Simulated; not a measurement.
CsGeI₃: single-point calculation

- system: CsGeI₃ (Cm, 5 atoms in the cell)
- method: DFT PBE, scalar-relativistic, plane waves, PAW, no spin polarisation

The structure derives from a Materials Project entry. It belongs to a series of runs on one base structure; here: as before, with the keys of group ecut set back to the reference's. Figures and captions count atoms from 1; the log counts them from 0 in places.

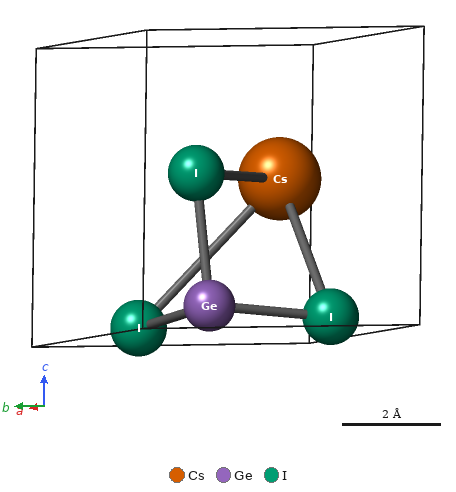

Figure 1. The structure as given in the input (ball-and-stick view of the cell of the calculation, seen at an oblique angle).

### Input
```yaml
crystal:
  lattice:
    - [4.3533663492, -4.2241864609, 0.0]
    - [4.3533663492, 4.2241864609, 0.0]
    - [-0.3242691599, 0.0, 6.1194964228]
  atoms:
    - { symbol: Cs, position: [1.68298662, 1.24098662, 1.5346124] }
    - { symbol: Ge, position: [1.14464984, 0.70264984, 1.08213902] }
    - { symbol: I, position: [1.18362116, 0.74162116, 1.52876908] }
    - { symbol: I, position: [1.69192821, 0.73881417, 1.04123975] }
    - { symbol: I, position: [1.18081417, 1.24992821, 1.04123975] }
basis:
  ecutwfc: 420
kpoints:
  mp_grid: { grid: [4, 4, 4] }
hamiltonian:
  xc: pbe
scf:
  occupations: { method: gaussian, width: 0.1 }
  max_iter: 65
output:
  forces: true
  stress: false
  eigenvalues: true
```

Run as:
```bash
dft run input.yaml --threads 1 --pin off --max-ram 1331MiB --backend cpu --events-out ev --progress --plain --runs-dir out
```

### Output
```
Engine: dft, x86_64-unknown-linux-gnu
Pseudopotentials: kind: paw
Pseudopotential: Cs, paw, valence charge 9, recommended cutoff 420 eV (normal), Cs.paw
Pseudopotential: Ge, paw, valence charge 14, recommended cutoff 420 eV (normal), Ge.paw
Pseudopotential: I, paw, valence charge 17, recommended cutoff 420 eV (normal), I.paw
Functional definition: PBE
  parameter kappa = 0.804
  parameter beta = 0.06672455060314922
  exchange = pbe_x(kappa = kappa, mu = beta*pi^2/3)
  correlation = pbe_c(beta = beta)
Crystal: 5 atoms, lattice volume = 225.068 Å³
Basis set: ecut = 420 eV, 4405 PW (Γ), exchange–correlation on 90×90×90 points (8 copies of the dense FFT grid, shifted against one another)
Bands: 45, of which v1, the nominal top of the filled ones, is band 37 counted from 1 (36 counted from 0)
Symmetry: 2 space group operations
Space group: Cm (ITA 8), of the structure as read, at distance tolerance 6.1e-5 Å
k-points: 24 of 64 (time reversal used)
Non-local potential: Cs, projectors of the file, l = 0: 3, l = 1: 2, l = 2: 2, l = 3: 2
Non-local potential: Ge, projectors of the file, l = 0: 2, l = 1: 2, l = 2: 3, l = 3: 1
Non-local potential: I, projectors of the file, l = 0: 2, l = 1: 2, l = 2: 2, l = 3: 2
PAW form: soft (Blöchl's): semilocal exchange-correlation on the pseudo side does not see the compensation charge
PAW one-centre angular grid: Cs, 194 points (default); XC on 64 Gauss nodes
PAW one-centre angular grid: Ge, 590 points (default); XC on 64 Gauss nodes
PAW one-centre angular grid: I, 590 points (default); XC on 64 Gauss nodes
Initial density: superposition of atomic densities (neutral atoms: chi_scale 0, normalization atom), corrected by the library's trained network
Initial wavefunctions: pseudopotential atomic-orbital guess
Functional: x = pbe(κ = 0.804, μ = 0.2195149727645171), c = pbe(β = 0.06672455060314922)
SCF iter   1: F=—  HF=-32508.692466 eV  |F-HF|=—  |Δ(HF+E_count)|=         —  Δρ=9.17e-4  dr2=2.04e-3  ethr=1.77e-3  ⟨swp⟩=10.0  Hψ=4949  notcnv=0  defer=4
preconditioner: auto → Resta (q_TF=auto, 2.267 Å⁻¹)  ε∞=3.0  [insulator: Δε(μ)=1.033 eV  Ē_g=9.791 eV  σ=0.100 eV  W_gap=1.00  n_scr=36 (ndim 8)  ℏωp=14.0 eV  f_vac=0.122  D(μ)=0.00/eV (n_scr^D=0)  ε∞_Penn≈3.0]
SCF iter   2: F=—  HF=-32508.690945 eV  |F-HF|=—  |Δ(HF+E_count)|=   1.52e-3  Δρ=5.32e-4  dr2=7.49e-4  ethr=2.76e-6  ⟨swp⟩=2.9  Hψ=2259  notcnv=0  defer=4
SCF iter   3: F=—  HF=-32508.691009 eV  |F-HF|=—  |Δ(HF+E_count)|=   6.38e-5  Δρ=2.53e-4  dr2=1.17e-4  ethr=1.01e-6  ⟨swp⟩=3.0  Hψ=1935  notcnv=0
automatic band count: iteration 3 solves 44 bands in place of 45: the levels show a gap, and the empty bands left out lie too high to hold charge; the band table lists the bands solved (type scf.n_extra_bands for more)
SCF iter   4: F=—  HF=-32508.691126 eV  |F-HF|=—  |Δ(HF+E_count)|=   1.17e-4  Δρ=5.46e-5  dr2=6.91e-6  ethr=1.58e-7  ⟨swp⟩=3.0  Hψ=1936  notcnv=0
SCF iter   5: F=—  HF=-32508.691119 eV  |F-HF|=—  |Δ(HF+E_count)|=   7.08e-6  Δρ=2.17e-5  dr2=1.32e-6  ethr=9.34e-9  ⟨swp⟩=2.0  Hψ=1556  notcnv=0
SCF iter   6: F=—  HF=-32508.691119 eV  |F-HF|=—  |Δ(HF+E_count)|=   2.16e-7  Δρ=9.82e-6  dr2=2.07e-7  ethr=1.78e-9  ⟨swp⟩=2.0  Hψ=1551  notcnv=0
SCF iter   7: F=-32508.691119 eV  HF=-32508.691119 eV  |F-HF|=1.59e-9  |Δ(HF+E_count)|=   1.44e-7  Δρ=1.88e-6  dr2=1.03e-8  ethr=1.35e-10  ⟨swp⟩=9.9  Hψ=4563  notcnv=0
SCF 1 converged in 7 iterations: F = -32508.691119 eV  dr2 = 1.03e-8
  greatest PAW one-centre occupation: 0.999 electrons in one spin orbital (limit 2), on the I atom at site 4 (counted from 0), in its partial waves of l = 2
```

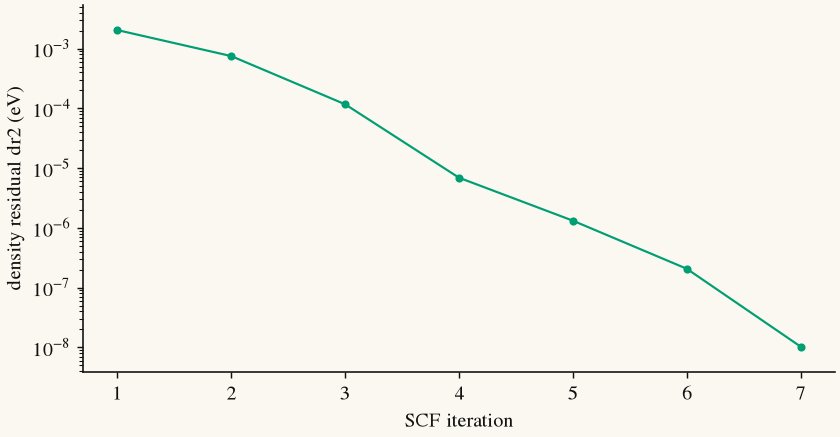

Figure 2. Convergence of the self-consistent field: density residual dr2 against the SCF iteration. The residual falls at every step.

```
SCF converged after 7 iterations
Free energy (F): -32508.691119 eV
Harris-Foulkes:  -32508.691119 eV  (|F-HF|=1.59e-9)
Internal energy: -32508.691119 eV  (E = F + TS)
E sigma→0 (E₀):  -32508.691119 eV
Fermi energy:    5.162074 eV
--- Per-component energies (eV) ---
  E_band       = -1460.408826
  E_kinetic    = 816.673606
  E_local      = -10329.984664  (includes V_loc(G=0)·N_el)
  E_nonlocal   = 171.139319
  E_hartree    = 5014.806709
  E_xc         = -633.171041
  E_vxc        = -575.218857  (∫ρ·V_xc dr)
  E_paw        = -21529.537960  (= ΣΔE_a)
  E_vpaw       = -1572.638276  (= ΣTr[D̂ρ^β])
  E_aug_tail   = 0.000248  (compensation charges beyond the density's cutoff)
  E_ewald      = -6018.617335
  E_smearing   = -0.000000  (= −TS)
  E_closure    = -0.000000  (closes the sum)
  Σ components = -32508.691119   (vs F -32508.691119, Δ=0.00e0)
--- Forces (eV/Å), atoms counted from 1 ---
  atom   1  Cs    -0.00564527     0.00000000     0.01250431
  atom   2  Ge     0.10411699     0.00000000    -0.10096239
  atom   3  I      0.02363390     0.00000000     0.15853807
  atom   4  I     -0.06104414     0.10339895    -0.03504565
  atom   5  I     -0.06104414    -0.10339895    -0.03504565
  max |Σ_I F_I| component: 1.73e-5 eV/Å
--- Band table (eV; the first three rows and the last of 24) ---
  k-point 0: bands = ["-39.9814", "-39.9547", "-39.9544", "-39.9376", "-39.9373", "-39.9117", "-39.9116", "-39.9104", "-39.9096", "-39.8182", "-39.8175", "-39.7919", "-39.7919", "-39.7912", "-39.7910", "-20.0841", "-20.0834", "-20.0689", "-20.0684", "-20.0615", "-16.8697", "-8.2194", "-7.3429", "-7.3141", "-3.6801", "-3.6796", "-3.6782", "-2.3577", "0.5857", "0.6111", "1.0128", "2.8778", "2.8940", "3.0895", "3.1937", "3.2054", "3.2072", "7.6277", "8.0811", "8.3679", "8.4103", "8.6116", "8.6529", "9.7428"]
  k-point 1: bands = ["-39.9814", "-39.9547", "-39.9544", "-39.9376", "-39.9373", "-39.9117", "-39.9116", "-39.9104", "-39.9096", "-39.8182", "-39.8175", "-39.7919", "-39.7919", "-39.7912", "-39.7910", "-20.0841", "-20.0834", "-20.0689", "-20.0684", "-20.0615", "-16.8694", "-8.1451", "-7.4329", "-7.3124", "-3.6753", "-3.6751", "-3.6641", "-2.5667", "0.6343", "0.6397", "1.6356", "2.7691", "2.8044", "2.9557", "2.9886", "3.1489", "3.2203", "7.7729", "8.2816", "8.5219", "8.8161", "8.8585", "9.1080", "9.3857"]
  k-point 2: bands = ["-39.9814", "-39.9547", "-39.9544", "-39.9376", "-39.9373", "-39.9117", "-39.9116", "-39.9104", "-39.9096", "-39.8182", "-39.8174", "-39.7919", "-39.7919", "-39.7912", "-39.7910", "-20.0841", "-20.0834", "-20.0689", "-20.0684", "-20.0615", "-16.8692", "-8.0453", "-7.5484", "-7.3108", "-3.6707", "-3.6700", "-3.6545", "-2.7324", "0.6955", "0.6996", "2.1050", "2.6489", "2.6743", "2.8297", "2.9213", "3.1056", "3.4914", "6.5457", "8.6917", "9.2117", "9.3792", "9.3922", "9.5975", "9.6312"]
  k-point 23: bands = ["-39.9814", "-39.9546", "-39.9545", "-39.9376", "-39.9373", "-39.9117", "-39.9116", "-39.9101", "-39.9099", "-39.8182", "-39.8175", "-39.7919", "-39.7918", "-39.7911", "-39.7911", "-20.0839", "-20.0833", "-20.0689", "-20.0684", "-20.0615", "-16.8681", "-7.7689", "-7.5124", "-7.5046", "-3.7932", "-3.7075", "-3.7074", "-3.7027", "1.7362", "1.8704", "1.8809", "2.4590", "2.5472", "3.6096", "3.6127", "3.6558", "4.6436", "5.6805", "6.0389", "6.0742", "8.4048", "9.3459", "9.4050", "9.4278"]
```

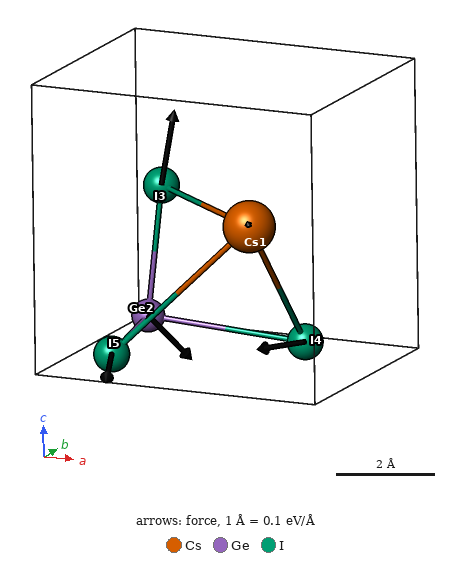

Figure 3. Forces on the atoms as black arrows (ball-and-stick view of the cell of the calculation, seen slightly off an axis; atoms are numbered from 1 in the order of the input). The largest act on I3 (0.16 eV/Å); Ge2 (0.15 eV/Å); I4, I5 (0.13 eV/Å). The geometry is not a stationary point of this energy.

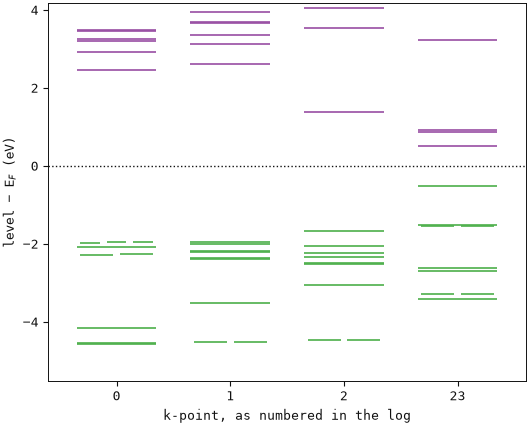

Figure 4. Kohn–Sham levels near the Fermi level (dotted) at the few k-points that the log prints; levels within 0.02 eV of each other stand side by side. Among these points the highest filled and lowest empty levels are 1.04 eV apart, which is the gap on the mesh.

### Summary

| quantity | value |
| --- | --- |
| outcome | converged |
| space group (tolerance 0.01 Å) | Cm (8) |
| electrons treated | 74 |
| free energy | −32508.6911 eV |
| Fermi energy | 5.162 eV |
| gap on the k-point mesh | 1.04 eV |
| largest force (length of the vector) | 0.160 eV/Å |
| hardware | 1 thread of an x86-64 CPU, shared host |
| wall time | 34 s |
| peak memory | 0.54 GiB |
